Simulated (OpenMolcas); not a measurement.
Run report: V³⁺, multiconfigurational calculation

V³⁺, among 5 point charges of −1.3 e at 1.65 Å, trigonal bipyramid (D3h), axial distortion 1.13, whose field is part of the energies. Computed at this level: state-averaged SS-CASPT2, IPEA shift 0.25, imaginary shift 0.1 hartree, closed shells 3s 3p correlated, active space 2 electrons in the shell 3d, basis ANO-RCC-VTZP, DKH2 scalar Hamiltonian, spin-orbit coupling by RASSI with atomic mean-field integrals (OpenMolcas).

### Input file
```
&GATEWAY
Coord
1

V 0.0 0.0 0.0
Basis=ANO-RCC-VTZP
Group=NoSym
NoMove
AngMom=0.0 0.0 0.0
AMFI
XField
5 Angstrom 0
1.650000 0.000000 0.000000 -1.300000
-0.825000 1.428942 0.000000 -1.300000
-0.825000 -1.428942 0.000000 -1.300000
0.000000 0.000000 1.864500 -1.300000
0.000000 0.000000 -1.864500 -1.300000
&SEWARD
&RASSCF
FileOrb=start.orb
Symmetry=1
Spin=3
nActEl=2 0 0
Inactive=9
Ras2=5
CIRoot=10 10 1
SDav=10
CIMx=300
Iter=120 100
PrWF=0.3
OrbListing=Nothing
MaxOrb=0
>>> COPY $Project.JobIph JOB001
&RASSCF
FileOrb=start.orb
Symmetry=1
Spin=1
nActEl=2 0 0
Inactive=9
Ras2=5
CIRoot=15 15 1
SDav=15
CIMx=300
Iter=120 100
PrWF=0.3
OrbListing=Nothing
MaxOrb=0
>>> COPY $Project.JobIph JOB002
&RASSI
NrOfJobIphs=2 10 15
1 2 3 4 5 6 7 8 9 10
1 2 3 4 5 6 7 8 9 10 11 12 13 14 15
IphNames
JOB001
JOB002
EJob
SpinOrbit
DIPRint=1.0
SOCoupling=1000.0
Subsets=2
Property=9
'ANGMOM' 1 'ANGMOM' 2 'ANGMOM' 3 'MLTPL  1' 1 'MLTPL  1' 2 'MLTPL  1' 3
'AMFI' 1 'AMFI' 2 'AMFI' 3
SOProperty=3
'ANGMOM' 1 'ANGMOM' 2 'ANGMOM' 3
>>> COPY JOB001 $Project.JobIph
&CASPT2
Multistate=10 1 2 3 4 5 6 7 8 9 10
NoMult
Frozen=5
IPEA=0.25
Imaginary=0.1
MaxIter=60
WThr=0.0 0.3 0.05
PrWF=0.5
NoMix
>>> COPY JOB002 $Project.JobIph
&CASPT2
Multistate=15 1 2 3 4 5 6 7 8 9 10 11 12 13 14 15
NoMult
Frozen=5
IPEA=0.25
Imaginary=0.1
MaxIter=60
WThr=0.0 0.3 0.05
PrWF=0.5
NoMix
```

The file start.orb holds starting orbitals from an earlier step. A driver script formed the levels outside the program, from RASSI's spin-orbit matrix and the CASPT2 energies (for multi-state variants, the effective Hamiltonian), averaged over the components of each term or state. The log and the time are those of the CASPT2 step.

Run as:
```bash
OMP_NUM_THREADS=1 MOLCAS_MEM=1689 MOLCAS_PROJECT=a pymolcas a.inp > a.log  # once for each step of the input, in one work folder
```

### Output (extracts)
```
--- CASPT2 ---
Orbital specifications:
      -----------------------

      Symmetry species                           1
                                                 a
      Frozen orbitals                            5
      Inactive orbitals                          4
      Active orbitals                            5
      Secondary orbitals                        45
      Deleted orbitals                           0
      Number of basis functions                 59
Type of calculation                        SS-CASPT2
      Fock operator                              state-specific
      IPEA shift                                 0.25
      Real shift                                 0.00
      Imaginary shift                            0.10
      The input orbitals will be transformed to quasi-canonical
Reference energy:        -952.3733882669
      E2 (Non-variational):      -0.2949385049
      Shift correction:          -0.0000890215
      E2 (Variational):          -0.2950275264
      Total energy:            -952.6684157933
      Residual norm:              0.0000005112
      Reference weight:           0.95684
      Contributions to the CASPT2 correlation energy
      Active & Virtual Only:         -0.0059983931
      One Inactive Excited:          -0.1052021458
      Two Inactive Excited:          -0.1837379660
Reference energy:        -952.3640729790
      E2 (Non-variational):      -0.2972769800
      Shift correction:          -0.0000954127
      E2 (Variational):          -0.2973723927
      Total energy:            -952.6614453717
      Residual norm:              0.0000002249
      Reference weight:           0.95554
      Contributions to the CASPT2 correlation energy
      Active & Virtual Only:         -0.0062160640
      One Inactive Excited:          -0.1064690521
      Two Inactive Excited:          -0.1845918639
::    CASPT2 Root  1     Total energy:   -952.66841579
::    CASPT2 Root  2     Total energy:   -952.66144537
::    CASPT2 Root  3     Total energy:   -952.66139839
::    CASPT2 Root  4     Total energy:   -952.65753927
::    CASPT2 Root  5     Total energy:   -952.65753788
::    CASPT2 Root  6     Total energy:   -952.63327806
::    CASPT2 Root  7     Total energy:   -952.63278044
::    CASPT2 Root  8     Total energy:   -952.59203835
::    CASPT2 Root  9     Total energy:   -952.59203915
::    CASPT2 Root 10     Total energy:   -952.58939073
--- CASPT2 ---
Orbital specifications:
      -----------------------

      Symmetry species                           1
                                                 a
      Frozen orbitals                            5
      Inactive orbitals                          4
      Active orbitals                            5
      Secondary orbitals                        45
      Deleted orbitals                           0
      Number of basis functions                 59
Type of calculation                        SS-CASPT2
      Fock operator                              state-specific
      IPEA shift                                 0.25
      Real shift                                 0.00
      Imaginary shift                            0.10
      The input orbitals will be transformed to quasi-canonical
Reference energy:        -952.3050654685
      E2 (Non-variational):      -0.3079065369
      Shift correction:          -0.0001195492
      E2 (Variational):          -0.3080260862
      Total energy:            -952.6130915547
      Residual norm:              0.0000003676
      Reference weight:           0.95279
      Contributions to the CASPT2 correlation energy
      Active & Virtual Only:         -0.0137470588
      One Inactive Excited:          -0.1048641781
      Two Inactive Excited:          -0.1892953000
Reference energy:        -952.3050654682
      E2 (Non-variational):      -0.3077470549
      Shift correction:          -0.0001194673
      E2 (Variational):          -0.3078665222
      Total energy:            -952.6129319904
      Residual norm:              0.0000003962
      Reference weight:           0.95284
      Contributions to the CASPT2 correlation energy
      Active & Virtual Only:         -0.0137459529
      One Inactive Excited:          -0.1048509421
      Two Inactive Excited:          -0.1891501599
::    CASPT2 Root  1     Total energy:   -952.61309155
::    CASPT2 Root  2     Total energy:   -952.61293199
::    CASPT2 Root  3     Total energy:   -952.61357525
::    CASPT2 Root  4     Total energy:   -952.61357605
::    CASPT2 Root  5     Total energy:   -952.60610498
::    CASPT2 Root  6     Total energy:   -952.58027186
::    CASPT2 Root  7     Total energy:   -952.57991638
::    CASPT2 Root  8     Total energy:   -952.56534167
::    CASPT2 Root  9     Total energy:   -952.56534134
::    CASPT2 Root 10     Total energy:   -952.56407384
::    CASPT2 Root 11     Total energy:   -952.56361175
::    CASPT2 Root 12     Total energy:   -952.56355618
::    CASPT2 Root 13     Total energy:   -952.56315881
::    CASPT2 Root 14     Total energy:   -952.55786813
::    CASPT2 Root 15     Total energy:   -952.45991363
```

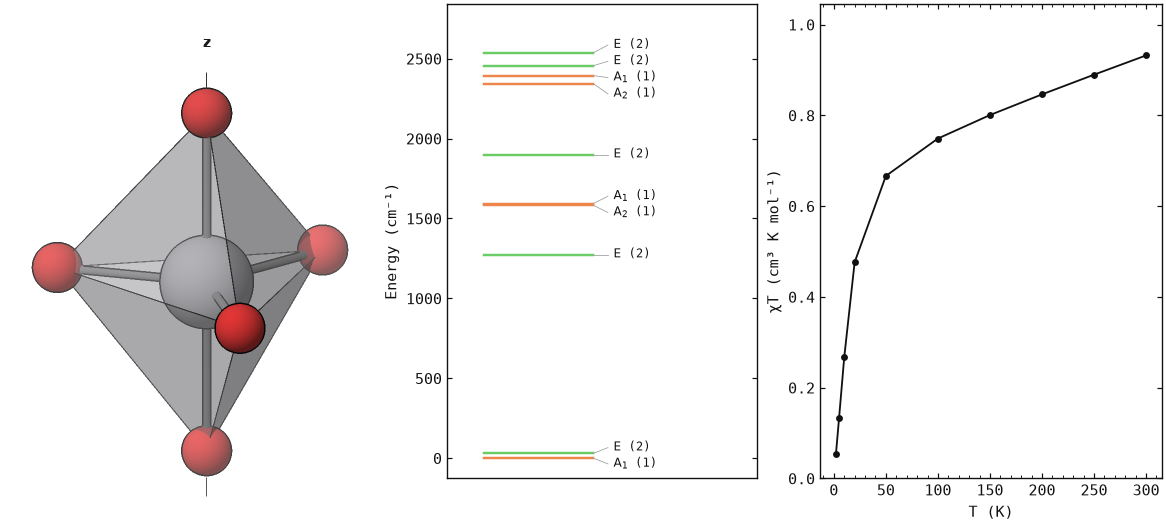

Fig. 1: V³⁺ (3d²) among 5 point charges of −1.3 e at 1.65 Å, arranged as: trigonal bipyramid (D3h), axial distortion 1.13, with its levels and susceptibility. Labels give the representation in O, Td, D4 or D3 as the site allows (double group for half-integer spin) where it could be assigned and, in brackets, the degeneracy; spin-free states, where drawn, share the zero of the spin-orbit levels. Powder susceptibility by Van Vleck's formula. The ground level is A₁, non-degenerate, 100 % from states of spin multiplicity 3. The next level lies at 30 cm⁻¹ (E). χT is 0.0528 cm³ K mol⁻¹ at 2 K and 0.932 at 300 K, an effective moment of 2.73 μB.

### Results in brief

- outcome: converged
- energy of the lowest spin-free term: −952.66842 hartree
- energy of the lowest spin-orbit level: −952.66868 hartree
- CASPT2 correlation energy: −0.2950 hartree
- largest spread among components of a term: 109.2 cm⁻¹
- lowest reference weight: 0.938
- hardware: 1 thread of Intel Xeon (Sapphire Rapids), 192 GiB of memory available, shared host
- wall time: 6.9 s

### Remarks

The components of ³E, which symmetry makes degenerate, are split by 109 cm⁻¹ in CASPT2, and those of 2 more by over 50 cm⁻¹. This is an artefact; the levels of such states rest on averages and are uncertain by about as much. Caveats: point charges lack covalency, field too small at true ligand charges.
